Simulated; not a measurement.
# Be3Ir: a relaxation

The task: find the equilibrium cell of Be3Ir.

Program: an electronic-structure code. Level of theory: DFT PBEsol, scalar-relativistic, plane waves, PAW. These are calculated values, not measurements.

## Step 1: The system as given

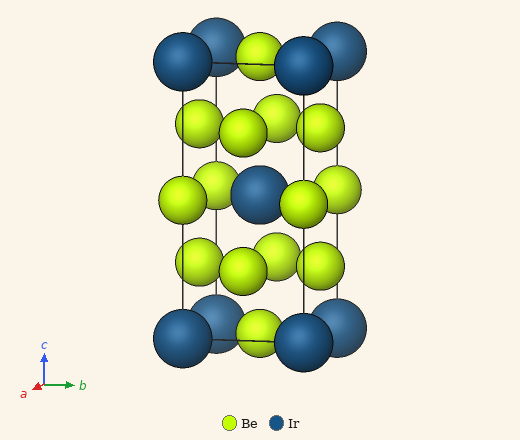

The starting structure, seen slightly off an axis (beryllium green, iridium blue). Atoms on the faces are drawn again on the opposite ones. The cell drawn here is the conventional one.

Coordinates:

```cif
data_structure
_symmetry_space_group_name_H-M 'P 1'
_symmetry_Int_Tables_number 1
_cell_length_a 4.2976
_cell_length_b 4.2976
_cell_length_c 4.2976
_cell_angle_alpha 135.375
_cell_angle_beta 135.375
_cell_angle_gamma 64.948
_cell_volume 38.61
loop_
_atom_site_label
_atom_site_type_symbol
_atom_site_fract_x
_atom_site_fract_y
_atom_site_fract_z
_atom_site_occupancy
Be1 Be 0.75000 0.25000 0.50000 1
Be2 Be 0.25000 0.75000 0.50000 1
Be3 Be 0.50000 0.50000 0.00000 1
Ir1 Ir 0.00000 0.00000 0.00000 1
```

The structure comes from the Materials Project (structure only).

## Step 2: Probe: one point at the start

input.yaml reads:

```yaml
crystal:
  lattice:
    - [-1.63160805, 1.63160805, 3.62557229]
    - [1.63160805, -1.63160805, 3.62557229]
    - [1.63160805, 1.63160805, -3.62557229]
  atoms:
    - { symbol: Be, position: [0.75, 0.25, 0.5] }
    - { symbol: Be, position: [0.25, 0.75, 0.5] }
    - { symbol: Be, position: [0.5, 0.5, 0.0] }
    - { symbol: Ir, position: [0.0, 0.0, 0.0] }
basis:
  ecutwfc: 420
kpoints:
  mp_grid: { grid: [8, 8, 8] }
hamiltonian:
  xc: pbesol
scf:
  occupations: { method: gaussian, width: 0.1 }
output:
  forces: true
  stress: true
  eigenvalues: true
```

On the command line:

```
> dft run input.yaml --threads 2 --pin off --max-ram 5120MiB --backend cpu --events-out ev --progress --plain --runs-dir out
```

What it wrote:

```text
Warning: RAYON_NUM_THREADS=2 ignored (pool sized by the plan → 2); use --threads N
Engine: dft, aarch64-unknown-linux-gnu
Pseudopotentials: kind: paw
Pseudopotential: Be, paw, valence charge 2, recommended cutoff 420 eV (normal), Be.paw
Pseudopotential: Ir, paw, valence charge 17, recommended cutoff 420 eV (normal), Ir.paw
Functional definition: PBEsol
  exchange = pbesol_x
  correlation = pbesol_c
Crystal: 4 atoms, lattice volume = 38.607 Å³
Basis set: ecut = 420 eV, 769 PW (Γ), exchange–correlation on 60×60×60 points (8 copies of the dense FFT grid, shifted against one another)
Bands: 16, of which v1, the nominal top of the filled ones, is band 12 counted from 1 (11 counted from 0)
Symmetry: 16 space group operations
Space group: I4/mmm (ITA 139), of the structure as read, at distance tolerance 3.4e-5 Å
k-points: 59 of 512
Non-local potential: Be, projectors of the file, l = 0: 2, l = 1: 2, l = 2: 1
Non-local potential: Ir, projectors of the file, l = 0: 3, l = 1: 2, l = 2: 2, l = 3: 1
PAW form: soft (Blöchl's): semilocal exchange-correlation on the pseudo side does not see the compensation charge
PAW frozen core: Be, regenerated for the run's functional, and the local potential with it (the file was generated under x = pbe(κ = 0.804, μ = 0.2195149727645171), c = pbe(β = 0.06672455060314922))
PAW frozen core: Ir, regenerated for the run's functional, and the local potential with it (the file was generated under x = pbe(κ = 0.804, μ = 0.2195149727645171), c = pbe(β = 0.06672455060314922))
PAW one-centre angular grid: Be, 110 points (default); XC on 64 Gauss nodes
PAW one-centre angular grid: Ir, 590 points (default); XC on 64 Gauss nodes
Initial density: superposition of atomic densities (neutral atoms: chi_scale 0, normalization atom), corrected by the library's trained network
Initial wavefunctions: pseudopotential atomic-orbital guess
Functional: x = pbesol(κ = 0.804, μ = 0.12345679012345678), c = pbesol(β = 0.046)
SCF iter   1: F=—  HF=-12071.892676 eV  |F-HF|=—  |Δ(HF+E_count)|=         —  Δρ=5.20e-3  dr2=1.44e-2  ethr=1.77e-3  ⟨swp⟩=5.1  Hψ=4673  notcnv=0
preconditioner: auto → Kerker (q_TF=auto, 2.503 Å⁻¹)  [metal: Δε(μ)=0.088 eV  Ē_g=8.884 eV  σ=0.100 eV  W_gap=0.45  n_scr=10 (ndim 8)  ℏωp=23.1 eV  f_vac=0.000  D(μ)=0.76/eV (n_scr^D=2)]
SCF iter   2: F=—  HF=-12071.889690 eV  |F-HF|=—  |Δ(HF+E_count)|=   2.99e-3  Δρ=2.72e-3  dr2=4.18e-3  ethr=6.26e-5  ⟨swp⟩=1.0  Hψ=1416  notcnv=0
SCF iter   3: F=—  HF=-12071.888233 eV  |F-HF|=—  |Δ(HF+E_count)|=   1.46e-3  Δρ=9.29e-4  dr2=5.49e-4  ethr=1.82e-5  ⟨swp⟩=2.3  Hψ=1260  notcnv=0
SCF iter   4: F=—  HF=-12071.888047 eV  |F-HF|=—  |Δ(HF+E_count)|=   1.86e-4  Δρ=1.09e-4  dr2=2.73e-6  ethr=2.39e-6  ⟨swp⟩=2.0  Hψ=1329  notcnv=0
SCF iter   5: F=—  HF=-12071.888064 eV  |F-HF|=—  |Δ(HF+E_count)|=   1.68e-5  Δρ=1.87e-5  dr2=1.71e-7  ethr=1.19e-8  ⟨swp⟩=2.1  Hψ=1353  notcnv=0
SCF iter   6: F=-12071.888064 eV  HF=-12071.888064 eV  |F-HF|=1.01e-8  |Δ(HF+E_count)|=   3.16e-8  Δρ=5.25e-6  dr2=1.29e-8  ethr=4.35e-10  ⟨swp⟩=5.4  Hψ=3568  notcnv=0
SCF 1 converged in 6 iterations: F = -12071.888064 eV  dr2 = 1.29e-8
SCF converged after 6 iterations
Free energy (F): -12071.888064 eV
Harris-Foulkes:  -12071.888064 eV  (|F-HF|=1.01e-8)
Internal energy: -12071.884193 eV  (E = F + TS)
E sigma→0 (E₀):  -12071.886128 eV
Entropy (-TS):   -0.003871 eV (-0.968 meV/atom)
Fermi energy:    14.011209 eV
--- Per-component energies (eV) ---
  E_band       = -221.442463
  E_kinetic    = 685.681974
  E_local      = -1918.168276  (includes V_loc(G=0)·N_el)
  E_nonlocal   = 89.382436
  E_hartree    = 761.935732
  E_xc         = -326.114619
  E_vxc        = -363.130140  (∫ρ·V_xc dr)
  E_paw        = -9260.661311  (= ΣΔE_a)
  E_vpaw       = -239.074522  (= ΣTr[D̂ρ^β])
  E_aug_tail   = 0.000053  (compensation charges beyond the density's cutoff)
  E_ewald      = -2104.234062
  E_core_change = 0.293879  (= ΣΔE_core)
  E_smearing   = -0.003871  (= −TS)
  E_closure    = 0.000000  (closes the sum)
  Σ components = -12071.888064   (vs F -12071.888064, Δ=0.00e0)
--- Forces (eV/Å), atoms counted from 1 ---
  atom   1  Be     0.00000000     0.00000000     0.00000000
  atom   2  Be    -0.00000000     0.00000000     0.00000000
  atom   3  Be     0.00000000     0.00000000     0.00000000
  atom   4  Ir     0.00000000     0.00000000    -0.00000000
  max |Σ_I F_I| component: 9.71e-17 eV/Å
--- Stress (GPa, compression-positive) ---
       -2.326425       0.000000       0.000000
        0.000000      -2.326425       0.000000
        0.000000       0.000000      -3.399792
  P = ⅓ Tr σ = -2.6842 GPa (-26.842 kbar)
--- Band table (eV; the first three rows and the last of 59) ---
  k-point 0: bands = ["-78.2307", "-35.1231", "-35.1231", "-35.0965", "3.2015", "8.9854", "9.4077", "10.2577", "10.2577", "11.7911", "11.8914", "17.2844", "17.2844", "19.3705", "19.3705", "19.9727"]
  k-point 1: bands = ["-78.2303", "-35.1312", "-35.1309", "-35.0952", "3.6318", "9.1250", "9.5418", "9.5914", "10.0086", "11.0543", "13.0351", "16.7636", "17.1231", "17.7269", "19.3854", "20.9477"]
  k-point 2: bands = ["-78.2293", "-35.1507", "-35.1501", "-35.0920", "4.8505", "9.0341", "9.4741", "9.5616", "9.6110", "10.2546", "13.4777", "16.0972", "16.1159", "18.0214", "19.5039", "19.5466"]
  k-point 58: bands = ["-78.2307", "-35.1238", "-35.1238", "-35.0996", "5.0450", "6.5106", "9.0918", "11.0999", "11.6557", "11.6557", "11.9596", "13.7659", "13.7659", "21.0693", "21.3785", "21.6717"]
```

Run time: 1.9 s. Hardware: 2 threads of Arm Neoverse V1, shared host; peak memory 0.33 GiB.

The probe gives pressure -2.7 GPa, largest force 0.00 eV/Å, gap on this mesh none (metal). By this gap the next run takes a mesh of 18×18×18.

## Step 3: The relaxation

input.yaml: that of step 2 with these lines changed.

```diff
@@ -13,3 +13,3 @@
 kpoints:
-  mp_grid: { grid: [8, 8, 8] }
+  mp_grid: { grid: [18, 18, 18] }
 hamiltonian:
@@ -22 +22,10 @@
   eigenvalues: true
+  write_density: true
+  write_potential: true
+  elf: true
+  volumetric_format: npy
+relax:
+  adjacent_minimum: "off"
+  f_tol: 0.005
+  max_steps: 80
+  cell: { stress_tol: 0.05 }
```

On the command line:

```
> dft run input.yaml --threads 2 --pin off --max-ram 5120MiB --backend cpu --events-out ev --progress --plain --runs-dir out
```

What it wrote:

```text
Warning: RAYON_NUM_THREADS=2 ignored (pool sized by the plan → 2); use --threads N
[... 7 set-up lines as earlier in the session ...]
Crystal: 4 atoms, lattice volume = 38.607 Å³
Basis set: ecut = 420 eV, 769 PW (Γ), exchange–correlation on 60×60×60 points (8 copies of the dense FFT grid, shifted against one another)
Bands: 16, of which v1, the nominal top of the filled ones, is band 12 counted from 1 (11 counted from 0)
[... 2 set-up lines as earlier in the session ...]
k-points: 480 of 5832
[... 10 set-up lines as earlier in the session ...]
SCF iter   1: F=—  HF=-12071.875234 eV  |F-HF|=—  |Δ(HF+E_count)|=         —  Δρ=5.32e-3  dr2=1.24e-2  ethr=1.77e-3  ⟨swp⟩=5.1  Hψ=37990  notcnv=0
preconditioner: auto → Kerker (q_TF=auto, 2.503 Å⁻¹)  [metal: Δε(μ)=0.015 eV  Ē_g=8.882 eV  σ=0.100 eV  W_gap=0.08  n_scr=10 (ndim 8)  ℏωp=23.1 eV  f_vac=0.000  D(μ)=1.03/eV (n_scr^D=10)]
SCF iter   2: F=—  HF=-12071.872717 eV  |F-HF|=—  |Δ(HF+E_count)|=   2.52e-3  Δρ=2.83e-3  dr2=3.62e-3  ethr=5.38e-5  ⟨swp⟩=1.0  Hψ=11523  notcnv=0
SCF iter   3: F=—  HF=-12071.871488 eV  |F-HF|=—  |Δ(HF+E_count)|=   1.23e-3  Δρ=9.43e-4  dr2=4.91e-4  ethr=1.57e-5  ⟨swp⟩=2.3  Hψ=10208  notcnv=0
SCF iter   4: F=—  HF=-12071.871331 eV  |F-HF|=—  |Δ(HF+E_count)|=   1.57e-4  Δρ=1.16e-4  dr2=2.81e-6  ethr=2.13e-6  ⟨swp⟩=2.0  Hψ=10746  notcnv=0
SCF iter   5: F=—  HF=-12071.871347 eV  |F-HF|=—  |Δ(HF+E_count)|=   1.60e-5  Δρ=1.91e-5  dr2=1.67e-7  ethr=1.22e-8  ⟨swp⟩=2.1  Hψ=10910  notcnv=0
SCF iter   6: F=-12071.871347 eV  HF=-12071.871347 eV  |F-HF|=5.86e-9  |Δ(HF+E_count)|=   2.92e-8  Δρ=4.42e-6  dr2=8.14e-9  ethr=4.35e-10  ⟨swp⟩=8.5  Hψ=43338  notcnv=0
SCF 1 converged in 6 iterations: F = -12071.871347 eV  dr2 = 8.14e-9
relax step   1: F+E_penalty+E_count = -12071.87134700 eV  Δ(F+E_penalty+E_count) = +0.000e0 eV  max|allowed force component| = 2.602e-17 eV/Å  Δτ_max = 0.0000 Å  P = -2.501 GPa  Ω = 38.607 Å³  (6 SCF iters, dr2 threshold 1.00e-7 eV, accepted)
Crystal: 4 atoms, lattice volume = 38.058 Å³
Basis set: ecut = 420 eV, 753 PW (Γ), exchange–correlation on 60×60×60 points (8 copies of the dense FFT grid, shifted against one another)
Initial density: handed on by an earlier stage of this run
Initial wavefunctions: those handed on with the density
iter 1 solved again at ethr=1.43e-5 eV; its pass at ethr=3.10e-3 eV (dr2=3.29e-3 eV) is discarded
SCF iter   1: F=—  HF=-12071.876116 eV  |F-HF|=—  |Δ(HF+E_count)|=         —  Δρ=2.10e-3  dr2=3.10e-3  ethr=1.43e-5  ⟨swp⟩=1.0  Hψ=46048  notcnv=0
preconditioner: auto → Kerker (q_TF=auto, 2.509 Å⁻¹)  [metal: Δε(μ)=0.010 eV  Ē_g=8.988 eV  σ=0.100 eV  W_gap=0.06  n_scr=10 (ndim 8)  ℏωp=23.3 eV  f_vac=0.000  D(μ)=1.05/eV (n_scr^D=10)]
SCF iter   2: F=—  HF=-12071.875510 eV  |F-HF|=—  |Δ(HF+E_count)|=   6.06e-4  Δρ=5.11e-4  dr2=9.33e-5  ethr=1.35e-5  ⟨swp⟩=2.4  Hψ=10221  notcnv=0
SCF iter   3: F=—  HF=-12071.875515 eV  |F-HF|=—  |Δ(HF+E_count)|=   5.31e-6  Δρ=2.78e-4  dr2=2.72e-5  ethr=4.06e-7  ⟨swp⟩=1.1  Hψ=7741  notcnv=0
SCF iter   4: F=—  HF=-12071.875508 eV  |F-HF|=—  |Δ(HF+E_count)|=   6.56e-6  Δρ=3.26e-5  dr2=5.41e-7  ethr=1.18e-7  ⟨swp⟩=2.8  Hψ=13157  notcnv=0
SCF iter   5: F=-12071.875508 eV  HF=-12071.875508 eV  |F-HF|=3.41e-9  |Δ(HF+E_count)|=   1.34e-7  Δρ=3.76e-6  dr2=5.68e-9  ethr=1.74e-9  ⟨swp⟩=8.0  Hψ=44898  notcnv=0
SCF 2 converged in 5 iterations: F = -12071.875508 eV  dr2 = 5.68e-9
relax step   2: F+E_penalty+E_count = -12071.87550830 eV  Δ(F+E_penalty+E_count) = -4.161e-3 eV  max|allowed force component| = 6.939e-18 eV/Å  Δτ_max = 0.0000 Å  P = +0.228 GPa  Ω = 38.058 Å³  energy of the carried Pulay correction = +1.335e-4 eV  (5 SCF iters, dr2 threshold 4.00e-7 eV, accepted)
Crystal: 4 atoms, lattice volume = 38.105 Å³
iter 1 solved again at ethr=1.15e-7 eV; its pass at ethr=3.10e-3 eV (dr2=2.66e-5 eV) is discarded
SCF iter   1: F=—  HF=-12071.875534 eV  |F-HF|=—  |Δ(HF+E_count)|=         —  Δρ=1.96e-4  dr2=2.84e-5  ethr=1.15e-7  ⟨swp⟩=2.1  Hψ=43331  notcnv=0
preconditioner: auto → Kerker (q_TF=auto, 2.508 Å⁻¹)  [metal: Δε(μ)=0.011 eV  Ē_g=8.987 eV  σ=0.100 eV  W_gap=0.06  n_scr=10 (ndim 8)  ℏωp=23.3 eV  f_vac=0.000  D(μ)=1.01/eV (n_scr^D=10)]
SCF iter   2: F=—  HF=-12071.875542 eV  |F-HF|=—  |Δ(HF+E_count)|=   8.32e-6  Δρ=5.37e-5  dr2=1.34e-6  ethr=1.15e-7  ⟨swp⟩=2.6  Hψ=10841  notcnv=0
SCF iter   3: F=—  HF=-12071.875542 eV  |F-HF|=—  |Δ(HF+E_count)|=   2.81e-7  Δρ=2.87e-5  dr2=4.36e-7  ethr=1.39e-9  ⟨swp⟩=7.5  Hψ=43912  notcnv=0
SCF iter   4: F=-12071.875541 eV  HF=-12071.875541 eV  |F-HF|=4.38e-9  |Δ(HF+E_count)|=   1.36e-7  Δρ=3.49e-6  dr2=6.57e-9  ethr=1.39e-9  ⟨swp⟩=7.8  Hψ=46780  notcnv=0
SCF 3 converged in 4 iterations: F = -12071.875541 eV  dr2 = 6.57e-9
relax step   3: F+E_penalty+E_count = -12071.87554140 eV  Δ(F+E_penalty+E_count) = -3.311e-5 eV  max|allowed force component| = 1.561e-17 eV/Å  Δτ_max = 0.0000 Å  P = -0.005 GPa  Ω = 38.105 Å³  energy of the carried Pulay correction = +1.220e-4 eV  (4 SCF iters, dr2 threshold 3.20e-7 eV, accepted)
Initial wavefunctions: pseudopotential atomic-orbital guess (no wavefunctions were taken with the density)
iter 1 solved again at ethr=3.44e-8 eV; its pass at ethr=3.10e-3 eV (dr2=7.92e-6 eV) is discarded
SCF iter   1: F=—  HF=-12071.875403 eV  |F-HF|=—  |Δ(HF+E_count)|=         —  Δρ=2.45e-5  dr2=4.28e-8  ethr=3.44e-8  ⟨swp⟩=2.7  Hψ=56786  notcnv=0
preconditioner: auto → Kerker (q_TF=auto, 2.508 Å⁻¹)  [metal: Δε(μ)=0.012 eV  Ē_g=8.987 eV  σ=0.100 eV  W_gap=0.07  n_scr=10 (ndim 8)  ℏωp=23.3 eV  f_vac=0.000  D(μ)=1.01/eV (n_scr^D=10)]
SCF iter   2: F=—  HF=-12071.875420 eV  |F-HF|=—  |Δ(HF+E_count)|=   1.67e-5  Δρ=1.26e-5  dr2=1.18e-8  ethr=1.86e-10  ⟨swp⟩=2.3  Hψ=12960  notcnv=0
SCF iter   3: F=—  HF=-12071.875420 eV  |F-HF|=—  |Δ(HF+E_count)|=   1.82e-9  Δρ=6.11e-7  dr2=2.80e-10  ethr=5.13e-11  ⟨swp⟩=3.0  Hψ=13175  notcnv=0
SCF iter   4: F=—  HF=-12071.875420 eV  |F-HF|=—  |Δ(HF+E_count)|=  6.73e-11  Δρ=2.95e-7  dr2=4.46e-11  ethr=1.00e-12  ⟨swp⟩=5.3  Hψ=30090  notcnv=0
SCF iter   5: F=-12071.875420 eV  HF=-12071.875420 eV  |F-HF|=7.28e-12  |Δ(HF+E_count)|=  1.64e-11  Δρ=7.91e-8  dr2=2.57e-12  ethr=1.00e-12  ⟨swp⟩=5.0  Hψ=29795  notcnv=0
SCF 4 converged in 5 iterations: F = -12071.875420 eV  dr2 = 2.57e-12
relax step   4: F+E_penalty+E_count = -12071.87541959 eV  Δ(F+E_penalty+E_count) = +1.218e-4 eV  max|allowed force component| = 1.214e-17 eV/Å  Δτ_max = 0.0000 Å  P = -0.004 GPa  Ω = 38.105 Å³  stress off target by 4.44e-3 GPa  SCF on the basis re-selected at this cell (its energy is not comparable with the rows above)  (5 SCF iters)
basis re-selected at this cell: Δ(F+E_penalty+E_count) = +1.218e-4 eV, ΔP = +0.001 GPa vs the last step (what re-selecting the basis moved, of the pressure what is left beyond the Pulay correction that the steps carried, after the strain that the cell walked since its last selection, with what the two solves' SCF thresholds leave and, on support functions, any second-order correction that the steps lacked; it is no measure of the basis error at this ecutwfc). This SCF's stress stands 4.44e-3 GPa from its target on what of the cell is left free (relax.cell.stress_tol is 5.00e-2 GPa) and its largest allowed force component is 1.21e-17 eV/Å (relax.f_tol is 5.00e-3 eV/Å): within both
SCF converged after 5 iterations
Free energy (F): -12071.875420 eV
Harris-Foulkes:  -12071.875420 eV  (|F-HF|=7.28e-12)
Internal energy: -12071.870353 eV  (E = F + TS)
E sigma→0 (E₀):  -12071.872886 eV
Entropy (-TS):   -0.005066 eV (-1.267 meV/atom)
Fermi energy:    14.111384 eV
--- Per-component energies (eV) ---
  E_band       = -217.135075
  E_kinetic    = 686.730675
  E_local      = -1904.067950  (includes V_loc(G=0)·N_el)
  E_nonlocal   = 89.527000
  E_hartree    = 756.747481
  E_xc         = -326.514497
  E_vxc        = -363.646640  (∫ρ·V_xc dr)
  E_paw        = -9260.750006  (= ΣΔE_a)
  E_vpaw       = -239.173104  (= ΣTr[D̂ρ^β])
  E_aug_tail   = 0.000056  (compensation charges beyond the density's cutoff)
  E_ewald      = -2113.836992
  E_core_change = 0.293879  (= ΣΔE_core)
  E_smearing   = -0.005066  (= −TS)
  E_closure    = 0.000000  (closes the sum)
  Σ components = -12071.875420   (vs F -12071.875420, Δ=0.00e0)
--- Forces (eV/Å), atoms counted from 1 ---
  atom   1  Be    -0.00000000     0.00000000     0.00000000
  atom   2  Be     0.00000000     0.00000000     0.00000000
  atom   3  Be    -0.00000000     0.00000000     0.00000000
  atom   4  Ir     0.00000000     0.00000000     0.00000000
  max |Σ_I F_I| component: 3.47e-17 eV/Å
--- Stress (GPa, compression-positive) ---
       -0.004436      -0.000000       0.000000
       -0.000000      -0.004436       0.000000
       -0.000000       0.000000      -0.003929
  P = ⅓ Tr σ = -0.0043 GPa (-0.043 kbar)
--- Band table (eV; the first three rows and the last of 480) ---
  k-point 0: bands = ["-78.0215", "-34.9127", "-34.9127", "-34.9030", "3.3374", "9.1392", "9.5814", "10.4138", "10.4138", "12.0027", "12.0978", "17.5202", "17.5202", "19.6671", "19.6671", "20.2184"]
  k-point 1: bands = ["-78.0214", "-34.9144", "-34.9143", "-34.9027", "3.4237", "9.1663", "9.6194", "10.1862", "10.3610", "11.8966", "12.3439", "17.5043", "17.6452", "18.5292", "19.6676", "21.2796"]
  k-point 2: bands = ["-78.0211", "-34.9194", "-34.9191", "-34.9019", "3.6804", "9.2510", "9.7284", "9.7901", "10.2135", "11.3958", "13.0594", "17.2916", "17.4148", "17.9189", "19.6829", "21.3190"]
  k-point 479: bands = ["-78.0214", "-34.9134", "-34.9134", "-34.9064", "5.1995", "6.6820", "9.2511", "11.2896", "11.8480", "11.8480", "12.1691", "13.9541", "13.9541", "21.3484", "21.6328", "21.9587"]
--- Relaxed structure (3 steps of the walk, 3 accepted, 1 SCFs on fresh bases) ---
  F+E_penalty+E_count = -12071.87541959 eV   max|allowed force component| = 1.214e-17 eV/Å   (the final SCF, on the basis selected at the relaxed cell)
  cell:  # Å, volume = 38.1049 Å³
    - [-1.6259115159331634, 1.6259115159331634, 3.6035204754488634]
    - [1.6259115159331634, -1.6259115159331634, 3.6035204754488634]
    - [1.6259115159331634, 1.6259115159331634, -3.6035204754488634]
  atoms:
    - { symbol: Be, position: [0.75, 0.25, 0.5] }
    - { symbol: Be, position: [0.25, 0.75, 0.5] }
    - { symbol: Be, position: [0.49999999999999994, 0.49999999999999994, 2.302759944820414e-34] }
    - { symbol: Ir, position: [-1.09277561366307e-35, 2.378297131905888e-34, 2.2524193469202357e-34] }
```

It took 40 s on 2 threads of Arm Neoverse V1, shared host; peak memory 0.56 GiB.

The steps of the relaxation:

| step | energy from step 1 (eV/cell) | largest force component (eV/Å) | pressure (GPa) | volume (Å³) |
| --- | --- | --- | --- | --- |
| 1 | 0.0000 | 0.0000 | -2.50 | 38.61 |
| 2 | -0.0042 | 0.0000 | 0.23 | 38.06 |
| 3 | -0.0042 | 0.0000 | -0.01 | 38.10 |
| 4 | -0.0041 | 0.0000 | 0.00 | 38.10 |

Step 1 is the start. Step 4 repeats the geometry before it on a plane-wave basis chosen anew for that cell, so its energy need not be comparable with the rows above.

Lengths and angles in the start's conventional setting:

|  | before | after | change |
| --- | --- | --- | --- |
| a (Å) | 3.263 | 3.252 | -0.3 % |
| b (Å) | 3.263 | 3.252 | -0.3 % |
| c (Å) | 7.251 | 7.207 | -0.6 % |
| volume (Å³/atom) | 9.65 | 9.53 | -1.3 % |
| shortest distance (Å) | 2.307 | 2.299 | -0.3 % |
| space group (0.01 Å) | I4/mmm | I4/mmm | same |

The run keeps the 16 symmetry operations of the start, so it could not have lowered the symmetry.

The maps below are laid out on this run's own conventional cell (a, b, c = 3.252, 3.252, 7.207 Å).

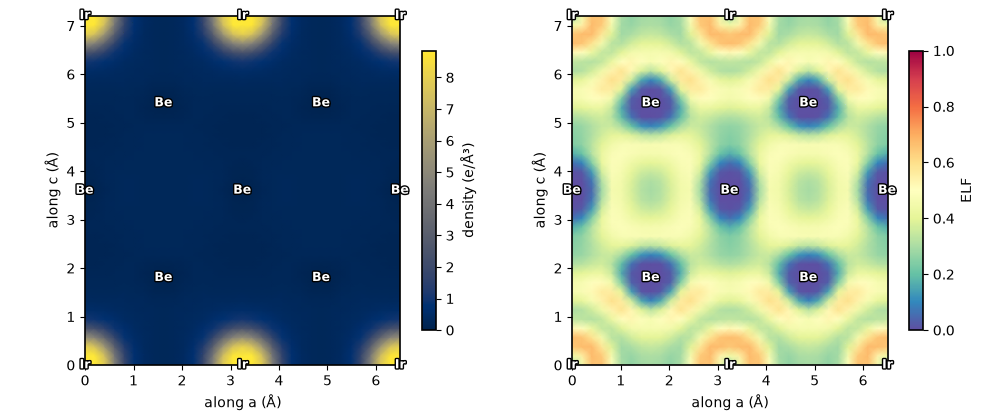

Density (left) and ELF (right) in a lattice plane of the grid's cell (edges 3.25 and 7.21 Å, at 0.000 of the third edge), which holds Be and Ir. Only atoms in the plane are labelled. Both are smooth fields of the valence electrons: close to the nuclei they are not physical.

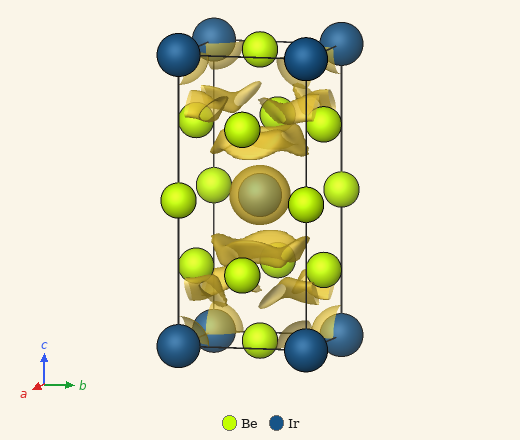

Surface of ELF = 0.54, drawn in one cell.

The highest ELF values outside the cores: 0.60 on the Be–Ir line, 0.9 Å from Be.

## Step 4: Results

| quantity | value |
| --- | --- |
| relaxed cell (conventional) | a = 3.252 Å, b = 3.252 Å, c = 7.207 Å, α = 90.00°, β = 90.00°, γ = 90.00° |
| space group (0.01 Å) | I4/mmm (No. 139) |
| volume | 9.53 Å³/atom |
| formation energy (elements from runs with the same settings, not shown) | -0.45 eV/atom |
| gap on the mesh | none (metal) |

The relaxed volume is 1.3 % smaller than at the start. The runs treat Ir without spin-orbit coupling.
